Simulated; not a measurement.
# LiB+ (doublet): PBE, r2SCAN, PBE0 over a scan of the distance B1–Li2, cc-pVQZ

Aim: run LiB+ (doublet) with these functionals over a scan of the distance B1–Li2, and hold them against the top wave-function level at the same points.

Program: an electronic-structure code, Gaussian basis. Level of theory: cc-pVQZ, all electrons in the functionals. These are calculated values, not measurements.

Plan: PBE, r2SCAN, PBE0, at 2.003 Å; 2.164 Å; 2.446 Å; 2.639 Å; 3.047 Å; 3.450 Å; 3.885 Å; 4.462 Å; 5.303 Å; 6.726 Å; 8.512 Å.

37 further runs of the same task are left out: 13 for a known fault of the program, 22 that didn't finish, 2 set aside as unsound or not needed. Runs told in other sessions of the task aren't counted.

**1. What is computed**

The geometry derives from a PBE0/def2-TZVP stationary point (not a proven minimum). One bond is set to the value named and the two fragments are kept rigid.

2 atoms, charge 1, spin multiplicity 2.

Atoms are counted from 1 here; the program's logs count them from 0.

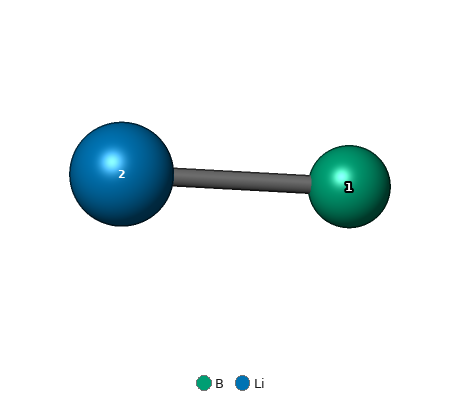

The structure; boron teal, lithium blue; atoms are numbered from 1 in the order of the file.

No dispersion term is added.

The geometry shown and the zero of energy belong to the point 2.446 Å. The yardstick, UCCSD(T), and other wave-function levels (R restricted, U unrestricted, valence and pair active spaces) come from earlier runs.

**2. PBE, 2.003 Å**

Input file in.yaml:

```yaml
crystal:
  periodic: [false, false, false]
  atoms:
    - {symbol: B, position_ang: [0.000000, 0.000000, 0.000000]}
    - {symbol: Li, position_ang: [0.000000, 0.000000, 2.003000]}
basis:
  gaussian: {orbitals: cc-pVQZ}
total_charge: 1
magnetization: {spin_polarized: true, initial_magnetization: 1}
hamiltonian: {xc: {name: PBE}}
output: {orbitals: {seedname: orbitals}}
```

On the command line:

```sh
dft run in.yaml --threads 1 --pin off --events-out ev --progress --plain --max-ram 2393MiB
```

Standard output (excerpt; [...] marks lines left out):

```text
Functional definition: PBE
  name "PBE"
  cite "Perdew, Burke & Ernzerhof, Phys. Rev. Lett. 77, 3865 (1996) doi:10.1103/PhysRevLett.77.3865"
  parent pbe
[...]
324 factors; their error is unknown
[...]
mean field -867.69119601 eV, -31.8870633111 hartree, gradient 1.7e-5 eV, S^2 0.752656; 4 other end points of the search recorded, 0 dependent functions left out
reference -867.69123487 eV, -31.8870647393 hartree; 4, 3 occupied and 106, 107 virtual orbitals, 324 factors
Total energy: -867.69123487 eV, -31.8870647393 hartree
```

Run time: 5.5 s. Hardware: 1 thread of Arm Neoverse N1, shared host.

From the report: ⟨S²⟩ of the determinant 0.753 (pure doublet: 0.75).

**3. PBE, 2.164 Å**

in.yaml, as its differences from that of step 2:

```diff
@@ -4,3 +4,3 @@
     - {symbol: B, position_ang: [0.000000, 0.000000, 0.000000]}
-    - {symbol: Li, position_ang: [0.000000, 0.000000, 2.003000]}
+    - {symbol: Li, position_ang: [0.000000, 0.000000, 2.164000]}
 basis:
```

Same command.

Standard output (excerpt; [...] marks lines left out):

```text
Functional definition: PBE
  name "PBE"
  cite "Perdew, Burke & Ernzerhof, Phys. Rev. Lett. 77, 3865 (1996) doi:10.1103/PhysRevLett.77.3865"
  parent pbe
[...]
324 factors; their error is unknown
[...]
mean field -867.92703017 eV, -31.8957300568 hartree, gradient 3.7e-5 eV, S^2 0.752905; 4 other end points of the search recorded, 0 dependent functions left out
reference -867.92707105 eV, -31.8957315592 hartree; 4, 3 occupied and 106, 107 virtual orbitals, 324 factors
Total energy: -867.92707105 eV, -31.8957315592 hartree
```

Wall time 5.5 s (1 thread of Arm Neoverse N1, shared host).

From the report: ⟨S²⟩ of the determinant 0.753 (pure doublet: 0.75).

**4. PBE, 2.446 Å**

in.yaml, as its differences from that of step 3:

```diff
@@ -4,3 +4,3 @@
     - {symbol: B, position_ang: [0.000000, 0.000000, 0.000000]}
-    - {symbol: Li, position_ang: [0.000000, 0.000000, 2.164000]}
+    - {symbol: Li, position_ang: [0.000000, 0.000000, 2.445800]}
 basis:
```

The command is unchanged.

Standard output (excerpt; [...] marks lines left out):

```text
Functional definition: PBE
  name "PBE"
  cite "Perdew, Burke & Ernzerhof, Phys. Rev. Lett. 77, 3865 (1996) doi:10.1103/PhysRevLett.77.3865"
  parent pbe
[...]
324 factors; their error is unknown
[...]
mean field -868.05379805 eV, -31.9003886904 hartree, gradient 4.3e-5 eV, S^2 0.753322; 4 other end points of the search recorded, 0 dependent functions left out
reference -868.05384243 eV, -31.9003903212 hartree; 4, 3 occupied and 106, 107 virtual orbitals, 324 factors
Total energy: -868.05384243 eV, -31.9003903212 hartree
```

It took 5 s on 1 thread of Arm Neoverse N1, shared host.

From the report: ⟨S²⟩ of the determinant 0.753 (pure doublet: 0.75).

**5. PBE, 2.639 Å**

in.yaml, as its differences from that of step 4:

```diff
@@ -4,3 +4,3 @@
     - {symbol: B, position_ang: [0.000000, 0.000000, 0.000000]}
-    - {symbol: Li, position_ang: [0.000000, 0.000000, 2.445800]}
+    - {symbol: Li, position_ang: [0.000000, 0.000000, 2.639000]}
 basis:
```

Same command.

Standard output (excerpt; [...] marks lines left out):

```text
Functional definition: PBE
  name "PBE"
  cite "Perdew, Burke & Ernzerhof, Phys. Rev. Lett. 77, 3865 (1996) doi:10.1103/PhysRevLett.77.3865"
  parent pbe
[...]
324 factors; their error is unknown
[...]
mean field -868.03754894 eV, -31.8997915464 hartree, gradient 7.9e-6 eV, S^2 0.753518; 4 other end points of the search recorded, 0 dependent functions left out
reference -868.03759541 eV, -31.8997932544 hartree; 4, 3 occupied and 106, 107 virtual orbitals, 324 factors
Total energy: -868.03759541 eV, -31.8997932544 hartree
```

It took 4.8 s on 1 thread of Arm Neoverse N1, shared host.

From the report: ⟨S²⟩ of the determinant 0.754 (pure doublet: 0.75).

From 2.446 Å: +0.4 kcal/mol.

**6. PBE, 3.047 Å**

in.yaml, as its differences from that of step 5:

```diff
@@ -4,3 +4,3 @@
     - {symbol: B, position_ang: [0.000000, 0.000000, 0.000000]}
-    - {symbol: Li, position_ang: [0.000000, 0.000000, 2.639000]}
+    - {symbol: Li, position_ang: [0.000000, 0.000000, 3.047000]}
 basis:
```

Launched as before.

Standard output (excerpt; [...] marks lines left out):

```text
Functional definition: PBE
  name "PBE"
  cite "Perdew, Burke & Ernzerhof, Phys. Rev. Lett. 77, 3865 (1996) doi:10.1103/PhysRevLett.77.3865"
  parent pbe
[...]
324 factors; their error is unknown
[...]
mean field -867.90927194 eV, -31.8950774537 hartree, gradient 1.6e-5 eV, S^2 0.753586; 4 other end points of the search recorded, 0 dependent functions left out
reference -867.90932140 eV, -31.8950792714 hartree; 4, 3 occupied and 106, 107 virtual orbitals, 324 factors
Total energy: -867.90932140 eV, -31.8950792714 hartree
```

Run time: 5.5 s. Hardware: 1 thread of Arm Neoverse N1, shared host.

From the report: ⟨S²⟩ of the determinant 0.754 (pure doublet: 0.75).

From 2.446 Å: +3.3 kcal/mol.

**7. PBE, 3.450 Å**

in.yaml, as its differences from that of step 6:

```diff
@@ -4,3 +4,3 @@
     - {symbol: B, position_ang: [0.000000, 0.000000, 0.000000]}
-    - {symbol: Li, position_ang: [0.000000, 0.000000, 3.047000]}
+    - {symbol: Li, position_ang: [0.000000, 0.000000, 3.450000]}
 basis:
```

Same command.

Standard output (excerpt; [...] marks lines left out):

```text
Functional definition: PBE
  name "PBE"
  cite "Perdew, Burke & Ernzerhof, Phys. Rev. Lett. 77, 3865 (1996) doi:10.1103/PhysRevLett.77.3865"
  parent pbe
[...]
324 factors; their error is unknown
[...]
mean field -867.75959216 eV, -31.8895768232 hartree, gradient 2.4e-5 eV, S^2 0.753359; 4 other end points of the search recorded, 0 dependent functions left out
reference -867.75964382 eV, -31.8895787217 hartree; 4, 3 occupied and 106, 107 virtual orbitals, 324 factors
Total energy: -867.75964382 eV, -31.8895787217 hartree
```

It took 5.5 s on 1 thread of Arm Neoverse N1, shared host.

From the report: ⟨S²⟩ of the determinant 0.753 (pure doublet: 0.75).

From 2.446 Å: +6.8 kcal/mol.

**8. PBE, 3.885 Å**

in.yaml, as its differences from that of step 7:

```diff
@@ -4,3 +4,3 @@
     - {symbol: B, position_ang: [0.000000, 0.000000, 0.000000]}
-    - {symbol: Li, position_ang: [0.000000, 0.000000, 3.450000]}
+    - {symbol: Li, position_ang: [0.000000, 0.000000, 3.885000]}
 basis:
```

Same command.

Standard output (excerpt; [...] marks lines left out):

```text
Functional definition: PBE
  name "PBE"
  cite "Perdew, Burke & Ernzerhof, Phys. Rev. Lett. 77, 3865 (1996) doi:10.1103/PhysRevLett.77.3865"
  parent pbe
[...]
324 factors; their error is unknown
[...]
mean field -867.61832264 eV, -31.8843852641 hartree, gradient 8.3e-6 eV, S^2 0.753083; 4 other end points of the search recorded, 0 dependent functions left out
reference -867.61837817 eV, -31.8843873048 hartree; 4, 3 occupied and 106, 107 virtual orbitals, 324 factors
Total energy: -867.61837817 eV, -31.8843873048 hartree
```

Run time: 6 s. Hardware: 1 thread of Arm Neoverse N1, shared host.

From the report: ⟨S²⟩ of the determinant 0.753 (pure doublet: 0.75).

From 2.446 Å: +10.0 kcal/mol.

**9. PBE, 4.462 Å**

in.yaml, as its differences from that of step 8:

```diff
@@ -4,3 +4,3 @@
     - {symbol: B, position_ang: [0.000000, 0.000000, 0.000000]}
-    - {symbol: Li, position_ang: [0.000000, 0.000000, 3.885000]}
+    - {symbol: Li, position_ang: [0.000000, 0.000000, 4.462000]}
 basis:
```

The command is unchanged.

Standard output (excerpt; [...] marks lines left out):

```text
Functional definition: PBE
  name "PBE"
  cite "Perdew, Burke & Ernzerhof, Phys. Rev. Lett. 77, 3865 (1996) doi:10.1103/PhysRevLett.77.3865"
  parent pbe
[...]
324 factors; their error is unknown
[...]
mean field -867.47795921 eV, -31.8792270032 hartree, gradient 2.4e-6 eV, S^2 0.752856; 4 other end points of the search recorded, 0 dependent functions left out
reference -867.47802337 eV, -31.8792293611 hartree; 4, 3 occupied and 106, 107 virtual orbitals, 324 factors
Total energy: -867.47802337 eV, -31.8792293611 hartree
```

Run time: 6 s. Hardware: 1 thread of Arm Neoverse N1, shared host.

From the report: ⟨S²⟩ of the determinant 0.753 (pure doublet: 0.75).

From 2.446 Å: +13.3 kcal/mol.

**10. PBE, 5.303 Å**

in.yaml, as its differences from that of step 9:

```diff
@@ -4,3 +4,3 @@
     - {symbol: B, position_ang: [0.000000, 0.000000, 0.000000]}
-    - {symbol: Li, position_ang: [0.000000, 0.000000, 4.462000]}
+    - {symbol: Li, position_ang: [0.000000, 0.000000, 5.303000]}
 basis:
```

Same command.

Standard output (excerpt; [...] marks lines left out):

```text
Functional definition: PBE
  name "PBE"
  cite "Perdew, Burke & Ernzerhof, Phys. Rev. Lett. 77, 3865 (1996) doi:10.1103/PhysRevLett.77.3865"
  parent pbe
[...]
324 factors; their error is unknown
[...]
mean field -867.36045718 eV, -31.8749088833 hartree, gradient 4.1e-6 eV, S^2 0.752712; 4 other end points of the search recorded, 0 dependent functions left out
reference -867.36052943 eV, -31.8749115384 hartree; 4, 3 occupied and 106, 107 virtual orbitals, 324 factors
Total energy: -867.36052943 eV, -31.8749115384 hartree
```

It took 8 s on 1 thread of Arm Neoverse N1, shared host.

From the report: ⟨S²⟩ of the determinant 0.753 (pure doublet: 0.75).

From 2.446 Å: +16.0 kcal/mol.

**11. PBE, 6.726 Å**

in.yaml, as its differences from that of step 10:

```diff
@@ -4,3 +4,3 @@
     - {symbol: B, position_ang: [0.000000, 0.000000, 0.000000]}
-    - {symbol: Li, position_ang: [0.000000, 0.000000, 5.303000]}
+    - {symbol: Li, position_ang: [0.000000, 0.000000, 6.726000]}
 basis:
```

Launched as before.

Standard output (excerpt; [...] marks lines left out):

```text
Functional definition: PBE
  name "PBE"
  cite "Perdew, Burke & Ernzerhof, Phys. Rev. Lett. 77, 3865 (1996) doi:10.1103/PhysRevLett.77.3865"
  parent pbe
[...]
324 factors; their error is unknown
[...]
mean field -867.31512918 eV, -31.8732431100 hartree, gradient 4.8e-6 eV, S^2 0.752553; 7 other end points of the search recorded, 0 dependent functions left out
reference -867.31520011 eV, -31.8732457168 hartree; 4, 3 occupied and 106, 107 virtual orbitals, 324 factors
Total energy: -867.31520011 eV, -31.8732457168 hartree
```

Run time: 9.5 s. Hardware: 1 thread of Arm Neoverse N1, shared host.

From the report: ⟨S²⟩ of the determinant 0.753 (pure doublet: 0.75).

From 2.446 Å: +17.0 kcal/mol.

**12. PBE, 8.512 Å**

in.yaml, as its differences from that of step 11:

```diff
@@ -4,3 +4,3 @@
     - {symbol: B, position_ang: [0.000000, 0.000000, 0.000000]}
-    - {symbol: Li, position_ang: [0.000000, 0.000000, 6.726000]}
+    - {symbol: Li, position_ang: [0.000000, 0.000000, 8.512000]}
 basis:
```

Launched as before.

Standard output (excerpt; [...] marks lines left out):

```text
Functional definition: PBE
  name "PBE"
  cite "Perdew, Burke & Ernzerhof, Phys. Rev. Lett. 77, 3865 (1996) doi:10.1103/PhysRevLett.77.3865"
  parent pbe
[...]
324 factors; their error is unknown
[...]
mean field -867.34861534 eV, -31.8744737036 hartree, gradient 2.5e-6 eV, S^2 0.752430; 7 other end points of the search recorded, 0 dependent functions left out
reference -867.34869078 eV, -31.8744764762 hartree; 4, 3 occupied and 106, 107 virtual orbitals, 324 factors
Total energy: -867.34869078 eV, -31.8744764762 hartree
```

It took 10 s on 1 thread of Arm Neoverse N1, shared host.

From the report: ⟨S²⟩ of the determinant 0.752 (pure doublet: 0.75).

From 2.446 Å: +16.3 kcal/mol.

**13. r2SCAN, 2.003 Å**

Input file in.yaml:

```yaml
crystal:
  periodic: [false, false, false]
  atoms:
    - {symbol: B, position_ang: [0.000000, 0.000000, 0.000000]}
    - {symbol: Li, position_ang: [0.000000, 0.000000, 2.003000]}
basis:
  gaussian: {orbitals: cc-pVQZ}
total_charge: 1
magnetization: {spin_polarized: true, initial_magnetization: 1}
hamiltonian: {xc: {name: r2SCAN}}
```

The command is unchanged.

Standard output (excerpt; [...] marks lines left out):

```text
Functional definition: r2SCAN
  name "r2SCAN"
  cite "Furness, Kaplan, Ning, Perdew & Sun, J. Phys. Chem. Lett. 11, 8208 (2020) doi:10.1021/acs.jpclett.0c02405"
  cite "Furness, Kaplan, Ning, Perdew & Sun, J. Phys. Chem. Lett. 11, 9248 (2020) doi:10.1021/acs.jpclett.0c03077"
  parent r2scan
[...]
324 factors; their error is unknown
[...]
mean field -869.00887086 eV, -31.9354869689 hartree, gradient 1.1e-5 eV, S^2 0.756401; 4 other end points of the search recorded, 0 dependent functions left out
reference -869.00888383 eV, -31.9354874452 hartree; 4, 3 occupied and 106, 107 virtual orbitals, 324 factors
Total energy: -869.00888383 eV, -31.9354874452 hartree
```

Run time: 14 s. Hardware: 1 thread of Arm Neoverse N1, shared host.

From the report: ⟨S²⟩ of the determinant 0.756 (pure doublet: 0.75).

**14. r2SCAN, 2.164 Å**

in.yaml, as its differences from that of step 13:

```diff
@@ -4,3 +4,3 @@
     - {symbol: B, position_ang: [0.000000, 0.000000, 0.000000]}
-    - {symbol: Li, position_ang: [0.000000, 0.000000, 2.003000]}
+    - {symbol: Li, position_ang: [0.000000, 0.000000, 2.164000]}
 basis:
```

Launched as before.

Standard output (excerpt; [...] marks lines left out):

```text
Functional definition: r2SCAN
  name "r2SCAN"
  cite "Furness, Kaplan, Ning, Perdew & Sun, J. Phys. Chem. Lett. 11, 8208 (2020) doi:10.1021/acs.jpclett.0c02405"
  cite "Furness, Kaplan, Ning, Perdew & Sun, J. Phys. Chem. Lett. 11, 9248 (2020) doi:10.1021/acs.jpclett.0c03077"
  parent r2scan
[...]
324 factors; their error is unknown
[...]
mean field -869.25502660 eV, -31.9445330254 hartree, gradient 3.3e-5 eV, S^2 0.756978; 5 other end points of the search recorded, 0 dependent functions left out
reference -869.25504046 eV, -31.9445335348 hartree; 4, 3 occupied and 106, 107 virtual orbitals, 324 factors
Total energy: -869.25504046 eV, -31.9445335348 hartree
```

Run time: 10 s. Hardware: 1 thread of Arm Neoverse N1, shared host.

From the report: ⟨S²⟩ of the determinant 0.757 (pure doublet: 0.75).

**15. r2SCAN, 2.446 Å**

Input file in.yaml:

```yaml
crystal:
  periodic: [false, false, false]
  atoms:
    - {symbol: B, position_ang: [0.000000, 0.000000, 0.000000]}
    - {symbol: Li, position_ang: [0.000000, 0.000000, 2.445800]}
basis:
  gaussian: {orbitals: cc-pVQZ}
total_charge: 1
magnetization: {spin_polarized: true, initial_magnetization: 1}
hamiltonian: {xc: {name: r2SCAN}}
output: {forces: true}
```

The command is unchanged.

Standard output (excerpt; [...] marks lines left out):

```text
Functional definition: r2SCAN
  name "r2SCAN"
  cite "Furness, Kaplan, Ning, Perdew & Sun, J. Phys. Chem. Lett. 11, 8208 (2020) doi:10.1021/acs.jpclett.0c02405"
  cite "Furness, Kaplan, Ning, Perdew & Sun, J. Phys. Chem. Lett. 11, 9248 (2020) doi:10.1021/acs.jpclett.0c03077"
  parent r2scan
[...]
324 factors; their error is unknown
[...]
mean field -869.39092496 eV, -31.9495271978 hartree, gradient 3.2e-5 eV, S^2 0.758011; 2 other end points of the search recorded, 0 dependent functions left out
[...]
reference -869.39094053 eV, -31.9495277702 hartree; 4, 3 occupied and 106, 107 virtual orbitals, 324 factors
Total energy: -869.39094053 eV, -31.9495277702 hartree
Atom 0 at     0.000000     0.000000     0.000000 Å, force    -0.000000    -0.000000    -0.083314 eV/Å
Atom 1 at     0.000000     0.000000     2.445800 Å, force    -0.000000     0.000000     0.083314 eV/Å
Dipole moment:    -0.000000    -0.000000     1.068211 e Å
```

Wall time 6 s (1 thread of Arm Neoverse N1, shared host).

From the report: ⟨S²⟩ of the determinant 0.758 (pure doublet: 0.75).

**16. r2SCAN, 2.639 Å**

in.yaml, as its differences from that of step 15:

```diff
@@ -4,3 +4,3 @@
     - {symbol: B, position_ang: [0.000000, 0.000000, 0.000000]}
-    - {symbol: Li, position_ang: [0.000000, 0.000000, 2.445800]}
+    - {symbol: Li, position_ang: [0.000000, 0.000000, 2.639000]}
 basis:
```

The command is unchanged.

Standard output (excerpt; [...] marks lines left out):

```text
Functional definition: r2SCAN
  name "r2SCAN"
  cite "Furness, Kaplan, Ning, Perdew & Sun, J. Phys. Chem. Lett. 11, 8208 (2020) doi:10.1021/acs.jpclett.0c02405"
  cite "Furness, Kaplan, Ning, Perdew & Sun, J. Phys. Chem. Lett. 11, 9248 (2020) doi:10.1021/acs.jpclett.0c03077"
  parent r2scan
[...]
324 factors; their error is unknown
[...]
mean field -869.37696778 eV, -31.9490142812 hartree, gradient 1.7e-5 eV, S^2 0.758557; 2 other end points of the search recorded, 0 dependent functions left out
[...]
reference -869.37698441 eV, -31.9490148923 hartree; 4, 3 occupied and 106, 107 virtual orbitals, 324 factors
Total energy: -869.37698441 eV, -31.9490148923 hartree
Atom 0 at     0.000000     0.000000     0.000000 Å, force     0.000000     0.000000     0.194847 eV/Å
Atom 1 at     0.000000     0.000000     2.639000 Å, force    -0.000000    -0.000000    -0.194847 eV/Å
Dipole moment:    -0.000000     0.000000     1.172991 e Å
```

It took 7 s on 1 thread of Arm Neoverse N1, shared host.

From the report: ⟨S²⟩ of the determinant 0.759 (pure doublet: 0.75).

From 2.446 Å: +0.3 kcal/mol.

**17. r2SCAN, 3.047 Å**

Input file in.yaml:

```yaml
crystal:
  periodic: [false, false, false]
  atoms:
    - {symbol: B, position_ang: [0.000000, 0.000000, 0.000000]}
    - {symbol: Li, position_ang: [0.000000, 0.000000, 3.047000]}
basis:
  gaussian: {orbitals: cc-pVQZ}
total_charge: 1
magnetization: {spin_polarized: true, initial_magnetization: 1}
hamiltonian: {xc: {name: r2SCAN}}
```

Launched as before.

Standard output (excerpt; [...] marks lines left out):

```text
Functional definition: r2SCAN
  name "r2SCAN"
  cite "Furness, Kaplan, Ning, Perdew & Sun, J. Phys. Chem. Lett. 11, 8208 (2020) doi:10.1021/acs.jpclett.0c02405"
  cite "Furness, Kaplan, Ning, Perdew & Sun, J. Phys. Chem. Lett. 11, 9248 (2020) doi:10.1021/acs.jpclett.0c03077"
  parent r2scan
[...]
324 factors; their error is unknown
[...]
mean field -869.24805915 eV, -31.9442769762 hartree, gradient 2.5e-5 eV, S^2 0.758923; 5 other end points of the search recorded, 0 dependent functions left out
reference -869.24807689 eV, -31.9442776283 hartree; 4, 3 occupied and 106, 107 virtual orbitals, 324 factors
Total energy: -869.24807689 eV, -31.9442776283 hartree
```

Wall time 14 s (1 thread of Arm Neoverse N1, shared host).

From the report: ⟨S²⟩ of the determinant 0.759 (pure doublet: 0.75).

From 2.446 Å: +3.3 kcal/mol.

**18. r2SCAN, 3.450 Å**

Input file in.yaml:

```yaml
crystal:
  periodic: [false, false, false]
  atoms:
    - {symbol: B, position_ang: [0.000000, 0.000000, 0.000000]}
    - {symbol: Li, position_ang: [0.000000, 0.000000, 3.450000]}
basis:
  gaussian: {orbitals: cc-pVQZ}
total_charge: 1
magnetization: {spin_polarized: true, initial_magnetization: 1}
hamiltonian: {xc: {name: r2SCAN}}
output: {forces: true}
```

The command is unchanged.

Standard output (excerpt; [...] marks lines left out):

```text
Functional definition: r2SCAN
  name "r2SCAN"
  cite "Furness, Kaplan, Ning, Perdew & Sun, J. Phys. Chem. Lett. 11, 8208 (2020) doi:10.1021/acs.jpclett.0c02405"
  cite "Furness, Kaplan, Ning, Perdew & Sun, J. Phys. Chem. Lett. 11, 9248 (2020) doi:10.1021/acs.jpclett.0c03077"
  parent r2scan
[...]
324 factors; their error is unknown
[...]
mean field -869.09490373 eV, -31.9386486185 hartree, gradient 1.2e-5 eV, S^2 0.758484; 5 other end points of the search recorded, 0 dependent functions left out
[...]
reference -869.09492159 eV, -31.9386492749 hartree; 4, 3 occupied and 106, 107 virtual orbitals, 324 factors
Total energy: -869.09492159 eV, -31.9386492749 hartree
Atom 0 at     0.000000     0.000000     0.000000 Å, force     0.000000    -0.000000     0.365219 eV/Å
Atom 1 at     0.000000     0.000000     3.450000 Å, force    -0.000000     0.000000    -0.365219 eV/Å
Dipole moment:    -0.000000     0.000000     1.668096 e Å
```

It took 17 s on 1 thread of Arm Neoverse N1, shared host.

From the report: ⟨S²⟩ of the determinant 0.758 (pure doublet: 0.75).

From 2.446 Å: +6.8 kcal/mol.

**19. r2SCAN, 3.885 Å**

Input file in.yaml:

```yaml
crystal:
  periodic: [false, false, false]
  atoms:
    - {symbol: B, position_ang: [0.000000, 0.000000, 0.000000]}
    - {symbol: Li, position_ang: [0.000000, 0.000000, 3.885000]}
basis:
  gaussian: {orbitals: cc-pVQZ}
total_charge: 1
magnetization: {spin_polarized: true, initial_magnetization: 1}
hamiltonian: {xc: {name: r2SCAN}}
```

Same command.

Standard output (excerpt; [...] marks lines left out):

```text
Functional definition: r2SCAN
  name "r2SCAN"
  cite "Furness, Kaplan, Ning, Perdew & Sun, J. Phys. Chem. Lett. 11, 8208 (2020) doi:10.1021/acs.jpclett.0c02405"
  cite "Furness, Kaplan, Ning, Perdew & Sun, J. Phys. Chem. Lett. 11, 9248 (2020) doi:10.1021/acs.jpclett.0c03077"
  parent r2scan
[...]
324 factors; their error is unknown
[...]
mean field -868.95050563 eV, -31.9333420860 hartree, gradient 9.9e-6 eV, S^2 0.757872; 5 other end points of the search recorded, 0 dependent functions left out
reference -868.95052397 eV, -31.9333427602 hartree; 4, 3 occupied and 106, 107 virtual orbitals, 324 factors
Total energy: -868.95052397 eV, -31.9333427602 hartree
```

Wall time 17 s (1 thread of Arm Neoverse N1, shared host).

From the report: ⟨S²⟩ of the determinant 0.758 (pure doublet: 0.75).

From 2.446 Å: +10.2 kcal/mol.

(Continued in part 2 of 3.)
